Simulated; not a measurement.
## B_i (7-fold void) in B (R-3m), charge 0

Aim: the structure, spin and electronic states of B_i (7-fold void) in B (R-3m) with charge 0. The model is a cell of 96 host atoms with 1 B put in.

Method: plane-wave PAW DFT, PBEsol; relaxation and single points of a defect supercell.

## 1. Set-up

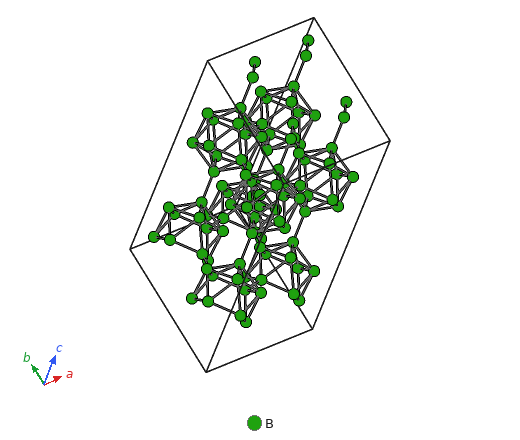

The starting structure, seen from a free direction (boron green).

The cell holds 97 atoms: 97 B. Cell: a = 10.057 Å, b = 10.057 Å, c = 10.057 Å, α = 58.0°, β = 58.0°, γ = 58.0°. It derives from B (space group R-3m). Nearest the centre at fractional (0.208, 0.208, 0.351): B97 at 0.00 Å, B11 at 1.94 Å, B10 at 1.94 Å, B8 at 1.94 Å, B28 at 1.94 Å, B53 at 1.94 Å, B15 at 2.01 Å, B13 at 2.01 Å.

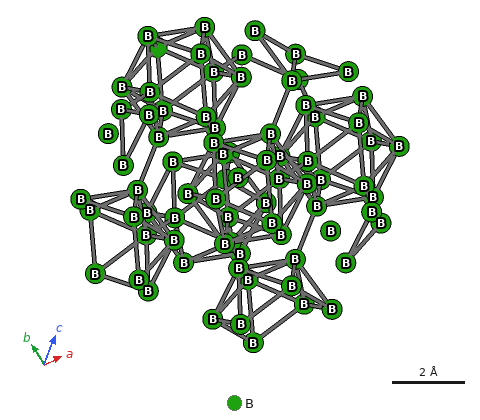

The atoms within 5 Å of the centre. Bonds to atoms that aren't drawn are left out.

The host's dielectric constants go in as inputs: (10.40, 10.40, 7.74) for the electrons alone, (10.58, 10.58, 7.78) with the ions, from a response run on this crystal (DFPT, PBEsol) at that run's own cell.

The cell's shortest repeat is 9.8 Å.

The total moment is held at 1 μB.

## 2. Relaxing the atoms, PBEsol

Each atom starts 0.05 Å or so off its site in a random direction: a symmetric start keeps its symmetry, and would miss off-centre moves and Jahn–Teller distortions. Forces are taken at one point at (¼, ¼, ¼). The electron count is odd, so at least one spin is unpaired; this run locks the moment at 1 μB.

q0_M1.relax/input.yaml

```yaml
crystal:
  lattice:
    - [4.87628785, 2.8153261, 8.33286617]
    - [-4.87628785, 2.8153261, 8.33286617]
    - [0.0, -5.63065221, 8.33286617]
  atoms:
    - { symbol: B, position: [0.00530857, 0.32691151, 0.00530857] }
    - { symbol: B, position: [0.00530857, 0.00530857, 0.32691151] }
[... 1 atom line left out ...]
    - { symbol: B, position: [0.17308849, 0.49469143, 0.49469143] }
    - { symbol: B, position: [0.49469143, 0.17308849, 0.49469143] }
    - { symbol: B, position: [0.49469143, 0.49469143, 0.17308849] }
    - { symbol: B, position: [0.11079417, 0.31490406, 0.11079417] }
    - { symbol: B, position: [0.11079417, 0.11079417, 0.31490406] }
    - { symbol: B, position: [0.31490406, 0.11079417, 0.11079417] }
    - { symbol: B, position: [0.18509594, 0.38920583, 0.38920583] }
    - { symbol: B, position: [0.38920583, 0.18509594, 0.38920583] }
    - { symbol: B, position: [0.38920583, 0.38920583, 0.18509594] }
    - { symbol: B, position: [0.00530857, 0.32691151, 0.50530857] }
    - { symbol: B, position: [0.00530857, 0.00530857, 0.82691151] }
    - { symbol: B, position: [0.32691151, 0.00530857, 0.50530857] }
    - { symbol: B, position: [0.17308849, 0.49469143, 0.99469143] }
    - { symbol: B, position: [0.49469143, 0.17308849, 0.99469143] }
[... 1 atom line left out ...]
    - { symbol: B, position: [0.11079417, 0.31490406, 0.61079417] }
    - { symbol: B, position: [0.11079417, 0.11079417, 0.81490406] }
    - { symbol: B, position: [0.31490406, 0.11079417, 0.61079417] }
    - { symbol: B, position: [0.18509594, 0.38920583, 0.88920583] }
    - { symbol: B, position: [0.38920583, 0.18509594, 0.88920583] }
[... 2 atom lines left out ...]
    - { symbol: B, position: [0.00530857, 0.50530857, 0.32691151] }
    - { symbol: B, position: [0.32691151, 0.50530857, 0.00530857] }
    - { symbol: B, position: [0.17308849, 0.99469143, 0.49469143] }
[... 1 atom line left out ...]
    - { symbol: B, position: [0.49469143, 0.99469143, 0.17308849] }
[... 1 atom line left out ...]
    - { symbol: B, position: [0.11079417, 0.61079417, 0.31490406] }
    - { symbol: B, position: [0.31490406, 0.61079417, 0.11079417] }
    - { symbol: B, position: [0.18509594, 0.88920583, 0.38920583] }
[... 1 atom line left out ...]
    - { symbol: B, position: [0.38920583, 0.88920583, 0.18509594] }
[... 6 atom lines left out ...]
    - { symbol: B, position: [0.11079417, 0.81490406, 0.61079417] }
[... 4 atom lines left out ...]
    - { symbol: B, position: [0.38920583, 0.88920583, 0.68509594] }
    - { symbol: B, position: [0.50530857, 0.32691151, 0.00530857] }
    - { symbol: B, position: [0.50530857, 0.00530857, 0.32691151] }
[... 2 atom lines left out ...]
    - { symbol: B, position: [0.99469143, 0.17308849, 0.49469143] }
    - { symbol: B, position: [0.99469143, 0.49469143, 0.17308849] }
    - { symbol: B, position: [0.61079417, 0.31490406, 0.11079417] }
    - { symbol: B, position: [0.61079417, 0.11079417, 0.31490406] }
[... 2 atom lines left out ...]
    - { symbol: B, position: [0.88920583, 0.18509594, 0.38920583] }
    - { symbol: B, position: [0.88920583, 0.38920583, 0.18509594] }
[... 8 atom lines left out ...]
    - { symbol: B, position: [0.81490406, 0.11079417, 0.61079417] }
[... 2 atom lines left out ...]
    - { symbol: B, position: [0.88920583, 0.38920583, 0.68509594] }
[... 9 atom lines left out ...]
    - { symbol: B, position: [0.68509594, 0.88920583, 0.38920583] }
[... 2 atom lines left out ...]
    - { symbol: B, position: [0.50530857, 0.82691151, 0.50530857] }
[... 1 atom line left out ...]
    - { symbol: B, position: [0.82691151, 0.50530857, 0.50530857] }
[... 2 atom lines left out ...]
    - { symbol: B, position: [0.99469143, 0.99469143, 0.67308849] }
[... 6 atom lines left out ...]
    - { symbol: B, position: [0.207548, 0.207548, 0.350706] }
  host:
    repeats: [2, 2, 2]
    atoms:
      - { symbol: B, position: [0.01061714, 0.65382302, 0.01061714] }
      - { symbol: B, position: [0.01061714, 0.01061714, 0.65382302] }
      # ... 10 more atoms of the perfect host
basis:
  ecutwfc: 420
  xc_grid: 2
hamiltonian:
  xc: pbesol
  pseudopotentials: { kind: paw, paw: { folder: soft_1 }, xc_functional: pbe }
kpoints:
  mp_grid: { grid: [1, 1, 1], shift: [0.25, 0.25, 0.25] }
magnetization:
  spin_polarized: true
  initial_magnetization: 1
  spin_locking: { lock_magnetization: hard }
scf:
  occupations: { method: fixed }
  max_iter: 60
output:
  forces: true
  charged_corrections:
    epsilon: [10.4, 10.4, 7.74]
    static_epsilon: [10.58, 10.58, 7.78]
    defect_position: [0.207548, 0.207548, 0.350706]
relax:
  f_tol: 0.02
  max_steps: 80
  random_displacement: { amplitude: 0.05, seed: 9920 }
checkpoint:
  write: "../q0_M1.relax.run"
  compress: false
  write_wavefunctions: true
  write_every: 100000
```

Started as:

```
$ dft run input.yaml --threads 4 --pin off --max-ram 7536MiB --backend cpu --events-out ev --progress --plain --runs-dir out
```

Numbers of over 12 decimals in the logs are rounded to 6 here.

Output:

```text
[... repeated set-up lines and file paths are left out, and long positions are rounded to six places ...]
Engine: dft, aarch64-unknown-linux-gnu
Pseudopotentials: kind: paw
Pseudopotential: B, paw, valence charge 3, recommended cutoff 420 eV (normal), soft_1/B.paw
Functional definition: PBEsol
  exchange = pbesol_x
  correlation = pbesol_c
Crystal: 97 atoms, lattice volume = 686.379 Å³
Basis set: ecut = 420 eV, 13449 PW (Γ), exchange–correlation on 144×144×144 points (8 copies of the dense FFT grid, shifted against one another)
Bands: 243, of which v1, the nominal top of the filled ones, is band 146 counted from 1 (145 counted from 0)
Symmetry: 1 space group operations
k-points: 1
Non-local potential: B, projectors of the file, l = 0: 2, l = 1: 2, l = 2: 1
PAW form: soft (Blöchl's): semilocal exchange-correlation on the pseudo side does not see the compensation charge
PAW frozen core: B, regenerated for the run's functional, and the local potential with it (the file was generated under x = pbe(κ = 0.804, μ = 0.219515), c = pbe(β = 0.066725))
PAW one-centre angular grid: B, 110 points (default); XC on 64 Gauss nodes
Initial density: superposition of atomic densities (chi_scale 0.1, normalization cell)
Starting moments: Σ|m| = 1 μB on 97 of 97 sites
Initial wavefunctions: pseudopotential atomic-orbital guess
Functional: x = pbesol(κ = 0.804, μ = 0.123457), c = pbesol(β = 0.046)
SCF iter   1: F=—  HF=-14833.304894 eV  |F-HF|=—  |Δ(HF+E_count)|=         —  Δρ=4.75e-2 (↑4.71e-2 ↓4.75e-2)  dr2=9.28e1  dr2_m=1.06e-2  M=1.000 μB ∫|m|=1.000 μB  β_m=0.30  ethr=3.10e-3  ⟨swp⟩=5.0  Hψ=1962  notcnv=0  defer=188
preconditioner: auto → Resta (q_TF=auto, 2.365 Å⁻¹)  ε∞=4.5  [insulator: Δε(μ)=0.156 eV  Ē_g=12.898 eV  n_scr=168 (ndim 8)  ℏωp=24.2 eV  f_vac=0.000  ε∞_Penn≈4.5]
spin=Collinear: Resta preconditioning applied to the charge; magnetization (m = ρ↑ − ρ↓) channel mixes plain (no charge-response kernel on spin).
SCF iter   2: F=—  HF=-14816.193003 eV  |F-HF|=—  |Δ(HF+E_count)|=    1.71e1  Δρ=3.34e-2 (↑3.33e-2 ↓3.34e-2)  dr2=4.39e1  dr2_m=1.11e-2  M=1.000 μB ∫|m|=1.004 μB  β_m=0.63  ethr=3.10e-3  ⟨swp⟩=2.0  Hψ=709  notcnv=0  defer=183
SCF iter   3: F=—  HF=-14800.506336 eV  |F-HF|=—  |Δ(HF+E_count)|=    1.57e1  Δρ=5.04e-3 (↑5.04e-3 ↓4.93e-3)  dr2=1.78e0  dr2_m=6.71e-4  M=1.000 μB ∫|m|=1.071 μB  β_m=0.65  ethr=3.10e-3  ⟨swp⟩=3.0  Hψ=616  notcnv=0  defer=188
SCF iter   4: F=—  HF=-14800.193883 eV  |F-HF|=—  |Δ(HF+E_count)|=   3.12e-1  Δρ=2.15e-3 (↑2.15e-3 ↓2.02e-3)  dr2=2.32e-1  dr2_m=6.16e-4  M=1.000 μB ∫|m|=1.083 μB  β_m=0.73  ethr=6.11e-4  ⟨swp⟩=2.0  Hψ=510  notcnv=0  defer=190
SCF iter   5: F=—  HF=-14800.178131 eV  |F-HF|=—  |Δ(HF+E_count)|=   1.58e-2  Δρ=7.02e-4 (↑7.02e-4 ↓6.91e-4)  dr2=2.22e-2  dr2_m=4.48e-5  M=1.000 μB ∫|m|=1.088 μB  β_m=0.85  ethr=7.99e-5  ⟨swp⟩=2.5  Hψ=518  notcnv=0  defer=191
SCF iter   6: F=—  HF=-14800.182710 eV  |F-HF|=—  |Δ(HF+E_count)|=   4.58e-3  Δρ=2.00e-4 (↑2.00e-4 ↓1.99e-4)  dr2=2.70e-3  dr2_m=1.91e-6  M=1.000 μB ∫|m|=1.092 μB  β_m=0.88  ethr=7.63e-6  ⟨swp⟩=2.0  Hψ=571  notcnv=0  defer=191
SCF iter   7: F=—  HF=-14800.183520 eV  |F-HF|=—  |Δ(HF+E_count)|=   8.09e-4  Δρ=6.09e-5 (↑6.09e-5 ↓6.00e-5)  dr2=2.64e-4  dr2_m=1.22e-7  M=1.000 μB ∫|m|=1.094 μB  β_m=0.91  ethr=9.29e-7  ⟨swp⟩=2.0  Hψ=695  notcnv=0  defer=190
SCF iter   8: F=—  HF=-14800.183592 eV  |F-HF|=—  |Δ(HF+E_count)|=   7.19e-5  Δρ=1.83e-5 (↑1.83e-5 ↓1.80e-5)  dr2=1.97e-5  dr2_m=8.49e-9  M=1.000 μB ∫|m|=1.094 μB  β_m=0.92  ethr=9.06e-8  ⟨swp⟩=2.0  Hψ=513  notcnv=0  defer=190
SCF iter   9: F=-14800.183597 eV  HF=-14800.183598 eV  |F-HF|=7.28e-7  |Δ(HF+E_count)|=   6.02e-6  Δρ=5.52e-6 (↑5.52e-6 ↓5.48e-6)  dr2=2.07e-6  dr2_m=7.26e-10  M=1.000 μB ∫|m|=1.094 μB  ethr=3.44e-9  ⟨swp⟩=3.5  Hψ=1077  notcnv=0
SCF 1 converged in 9 iterations: F = -14800.183597 eV  dr2 = 2.07e-6
  greatest PAW one-centre occupation: 0.562 electrons in one spin orbital (limit 2), on the B atom at site 96 (counted from 0), in its partial waves of l = 0
relax step   1: F+E_penalty+E_count = -14800.18359689 eV  Δ(F+E_penalty+E_count) = +0.000e0 eV  max|allowed force component| = 2.047e0 eV/Å  Δτ_max = 0.0000 Å  (9 SCF iters, dr2 threshold 1.00e-5 eV, accepted)
[... the SCF cycles and remarks between the steps are left out from here to the last step ...]
relax step   2: F+E_penalty+E_count = -14802.21693023 eV  Δ(F+E_penalty+E_count) = -2.033e0 eV  max|allowed force component| = 1.954e0 eV/Å  Δτ_max = 0.0988 Å  (6 SCF iters, dr2 threshold 1.00e-4 eV, accepted)
relax step   3: F+E_penalty+E_count = -14803.44337813 eV  Δ(F+E_penalty+E_count) = -1.226e0 eV  max|allowed force component| = 1.058e0 eV/Å  Δτ_max = 0.1962 Å  (7 SCF iters, dr2 threshold 1.00e-4 eV, accepted)
relax step   4: F+E_penalty+E_count = -14803.61019297 eV  Δ(F+E_penalty+E_count) = -1.668e-1 eV  max|allowed force component| = 3.456e-1 eV/Å  Δτ_max = 0.1371 Å  (6 SCF iters, dr2 threshold 1.00e-4 eV, accepted)
relax step   5: F+E_penalty+E_count = -14803.63845885 eV  Δ(F+E_penalty+E_count) = -2.827e-2 eV  max|allowed force component| = 1.239e-1 eV/Å  Δτ_max = 0.0315 Å  (5 SCF iters, dr2 threshold 1.27e-5 eV, accepted)
relax step   6: F+E_penalty+E_count = -14802.69721284 eV  Δ(F+E_penalty+E_count) = +9.412e-1 eV  max|allowed force component| = 2.179e0 eV/Å  Δτ_max = 0.2000 Å  (8 SCF iters, dr2 threshold 1.64e-6 eV, rejected (line search))
relax step   7: F+E_penalty+E_count = -14803.64449931 eV  Δ(F+E_penalty+E_count) = -6.040e-3 eV  max|allowed force component| = 6.162e-2 eV/Å  Δτ_max = 0.0159 Å  (9 SCF iters, accepted)
relax step   8: F+E_penalty+E_count = -14803.64543212 eV  Δ(F+E_penalty+E_count) = -9.328e-4 eV  max|allowed force component| = 1.765e-2 eV/Å  Δτ_max = 0.0029 Å  (6 SCF iters, dr2 threshold 4.88e-7 eV, accepted)
iter 1 solved again at ethr=4.41e-12 eV; its pass at ethr=3.10e-3 eV (dr2=1.28e-8 eV) is discarded
SCF iter   1: F=—  HF=-14803.645432 eV  |F-HF|=—  |Δ(HF+E_count)|=         —  Δρ=4.89e-7 (↑4.71e-7 ↓4.89e-7)  dr2=1.29e-8  dr2_m=1.70e-10  M=1.000 μB ∫|m|=1.090 μB  β_m=0.30  ethr=4.41e-12  ⟨swp⟩=1.0  Hψ=1112  notcnv=0  defer=182
SCF iter   2: F=-14803.645432 eV  HF=-14803.645432 eV  |F-HF|=7.04e-10  |Δ(HF+E_count)|=  6.00e-10  Δρ=3.69e-7 (↑3.59e-7 ↓3.69e-7)  dr2=6.21e-9  dr2_m=9.41e-11  M=1.000 μB ∫|m|=1.090 μB  ethr=4.41e-12  ⟨swp⟩=2.0  Hψ=497  notcnv=0
SCF 9 converged in 2 iterations: F = -14803.645432 eV  dr2 = 6.21e-9
relax step   9: F+E_penalty+E_count = -14803.64543213 eV  Δ(F+E_penalty+E_count) = -3.447e-9 eV  max|allowed force component| = 1.765e-2 eV/Å  Δτ_max = 0.0000 Å  (2 SCF iters, accepted)
NSCF: frozen V_eff on 1 k-points
the band table was solved once a step of the walk had ended and its energy, with any forces and stress, was formed, with the checks that follow a solve (2563 applications of the Hamiltonian). They found nothing against the state; [...]
SCF converged after 2 iterations
Magnetization: 1.0000 μB (146.0000 up, 145.0000 down)
Absolute magnetization: 1.0926 μB (∫|ρ↑−ρ↓|, with the PAW one-centre terms)
Spin contamination: 0.0012 ħ² per cell (⟨S²⟩ above its minimum at these occupations)
Per-site moments (μB) at R_I (Å): [(0.00117645, 0.686017), (0.00869341, 0.688048), (0.0011744, 0.686170), [... 94 left out ...]
Free energy (F): -14803.645432 eV
Harris-Foulkes:  -14803.645432 eV  (|F-HF|=7.04e-10)
Internal energy: -14803.645432 eV  (E = F + TS)
E sigma→0 (E₀):  -14803.645432 eV
Fermi energy:    10.318845 (↑ 10.318845, ↓ 9.591338) eV
--- Per-component energies (eV) ---
  E_band       = 803.501914
  E_kinetic    = 4899.984143
  E_local      = -2560.835060  (includes V_loc(G=0)·N_el)
  E_nonlocal   = 759.589668
  E_hartree    = 867.054515
  E_xc         = -3194.283925
  E_vxc        = -3774.878448  (∫ρ·V_xc dr)
  E_paw        = -7280.021274  (= ΣΔE_a)
  E_vpaw       = -254.467721  (= ΣTr[D̂ρ^β])
  E_aug_tail   = 0.000659  (compensation charges beyond the density's cutoff)
  E_ewald      = -8296.561117
  E_core_change = 1.426958  (= ΣΔE_core)
  E_smearing   = -0.000000  (= −TS)
  E_closure    = 0.000000  (closes the sum)
  Σ components = -14803.645432   (vs F -14803.645432, Δ=0.00e0)
--- Forces (eV/Å), atoms counted from 1 ---
  atom   1  B     -0.00243260    -0.00146144    -0.00165401
  atom   2  B      0.00061988    -0.00193310     0.00403312
  [... 5 atoms left out ...]
  atom   8  B     -0.00100164    -0.00042852     0.00593820
  [... 1 atom left out ...]
  atom  10  B     -0.00620197     0.00108556     0.01550790
  atom  11  B     -0.00684905     0.00673337    -0.00244235
  [... 1 atom left out ...]
  atom  13  B     -0.00598339    -0.01160516     0.00781259
  [... 1 atom left out ...]
  atom  15  B      0.00565122    -0.00770558     0.00266146
  [... 10 atoms left out ...]
  atom  26  B      0.00127004    -0.00078889    -0.00338396
  [... 1 atom left out ...]
  atom  28  B     -0.00280417    -0.00151572    -0.01084747
  [... 21 atoms left out ...]
  atom  50  B      0.00138265    -0.00020644     0.00141376
  [... 2 atoms left out ...]
  atom  53  B      0.00852477     0.00439008    -0.00438866
  [... 43 atoms left out ...]
  atom  97  B      0.00480165     0.01112433     0.01203902
  max |Σ_I F_I| component: 1.08e-5 eV/Å
--- Band table (eV) ---
  k-point 0 ↑: bands = ["-7.0721", "-6.5760", "-6.2478", "-6.0975", [... 235 left out ...] "18.8446", "18.9881", "18.9962", "19.0175"]
  k-point 0 ↓: bands = ["-7.0439", "-6.5551", "-6.2283", "-6.0763", [... 235 left out ...] "18.8644", "19.0033", "19.0134", "19.0347"]
--- Relaxed structure (9 steps of the walk, 8 accepted, 0 SCFs on fresh bases) ---
  F+E_penalty+E_count = -14803.64543213 eV   max|allowed force component| = 1.765e-2 eV/Å
  atoms:
    - { symbol: B, position: [0.007746, 0.327596, 0.001231] }
    - { symbol: B, position: [0.007016, 0.006270, 0.326760] }
    [... 5 atoms left out ...]
    - { symbol: B, position: [0.123100, 0.122316, 0.314682] }
    [... 1 atom left out ...]
    - { symbol: B, position: [0.189936, 0.380114, 0.385993] }
    - { symbol: B, position: [0.380992, 0.188898, 0.386358] }
    [... 1 atom left out ...]
    - { symbol: B, position: [0.005737, 0.325639, 0.512429] }
    [... 1 atom left out ...]
    - { symbol: B, position: [0.326394, 0.004900, 0.512542] }
    [... 10 atoms left out ...]
    - { symbol: B, position: [0.004848, 0.505626, 0.325853] }
    [... 1 atom left out ...]
    - { symbol: B, position: [0.169107, 0.982216, 0.511086] }
    [... 21 atoms left out ...]
    - { symbol: B, position: [0.506347, 0.004074, 0.325904] }
    [... 2 atoms left out ...]
    - { symbol: B, position: [0.982904, 0.168364, 0.511133] }
    [... 43 atoms left out ...]
    - { symbol: B, position: [0.181439, 0.180738, 0.407895] }
```

The job ended after 2.3 min (4 threads of Arm Neoverse V1, shared host; peak memory 2 GiB).

Relaxation path:

| step | energy less that of the first step (eV) | largest force component (eV/Å) |
| --- | --- | --- |
| 1 | 0.0000 | 2.0469 |
| 2 | -2.0333 | 1.9544 |
| 3 | -3.2598 | 1.0582 |
| 4 | -3.4266 | 0.3456 |
| 5 | -3.4549 | 0.1239 |
| 6 | -2.5136 | 2.1786 |
| 7 | -3.4609 | 0.0616 |
| 8 | -3.4618 | 0.0176 |
| 9 | -3.4618 | 0.0177 |

Relaxation step 6 was tried and not accepted.

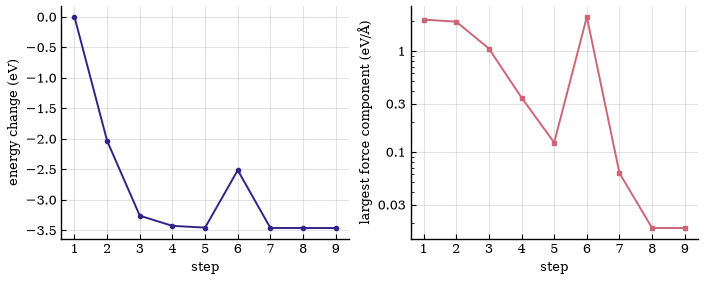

Energy and largest force along the relaxation.

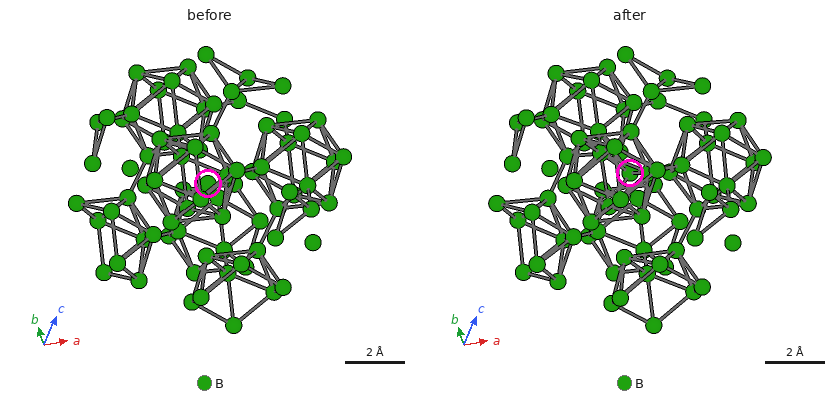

Before and after: the atoms that start within 5 Å of the centre. B97, which moves most, is ringed if it is among them. Bonds to atoms that aren't drawn are left out.

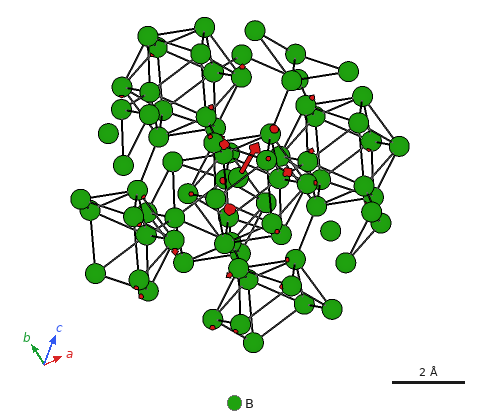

Displacements in the relaxation from the typed sites near the centre, exaggerated, the mean shift taken out; the longest in the cell stands for 0.47 Å. Bonds to atoms that aren't drawn are left out.

The atoms that moved most (Å, from the sites as typed, ahead of the random displacement, the mean shift of all atoms taken out):

| atom | dx | dy | dz | length |
| --- | --- | --- | --- | --- |
| B97 | 0.000 | -0.467 | 0.033 | 0.468 |
| B8 | 0.000 | 0.073 | 0.194 | 0.207 |
| B53 | -0.038 | -0.135 | -0.003 | 0.140 |
| B28 | 0.038 | -0.134 | -0.003 | 0.140 |
| B90 | 0.000 | -0.108 | -0.034 | 0.113 |
| B10 | 0.064 | 0.010 | -0.065 | 0.092 |
| B11 | -0.062 | 0.008 | -0.063 | 0.089 |
| B7 | 0.037 | 0.056 | -0.037 | 0.077 |

The largest force component ends at 0.0177 eV/Å, within the tolerance of 0.02 eV/Å. The energy fell by 3.46 eV, counted from the randomly displaced start.

Neighbours of B97 at the end:

| atom | distance (Å) |
| --- | --- |
| B28 | 1.735 |
| B53 | 1.735 |
| B8 | 1.761 |
| B13 | 1.810 |
| B15 | 1.812 |
| B10 | 1.942 |
| B11 | 1.943 |
| B26 | 2.657 |
| B50 | 2.657 |
| B19 | 2.679 |
| B21 | 2.680 |

Among the atoms that came to bonding distance: B8–B97 1.76 Å (from 1.94); B13–B97 1.81 Å (from 2.01); B15–B97 1.81 Å (from 2.01).

(Continued in part 2 of 2.)

[Logs are printed without paths, hosts, clocks, repeated set-up lines and the standing remarks that a program may print on its own settings, such as how far it seeks lower states.]

[Hosts, paths, dates, database ids (printed as entryN), source tags and the programs' standing remarks are cut or masked in the printed files.]

[A defect's name tells the site on which it was built; relaxed atoms can leave that site.]

[For some hosts the program warned that the k-mesh of the response run may be too coarse for force constants and the static dielectric constant; such warnings are not shown here.]
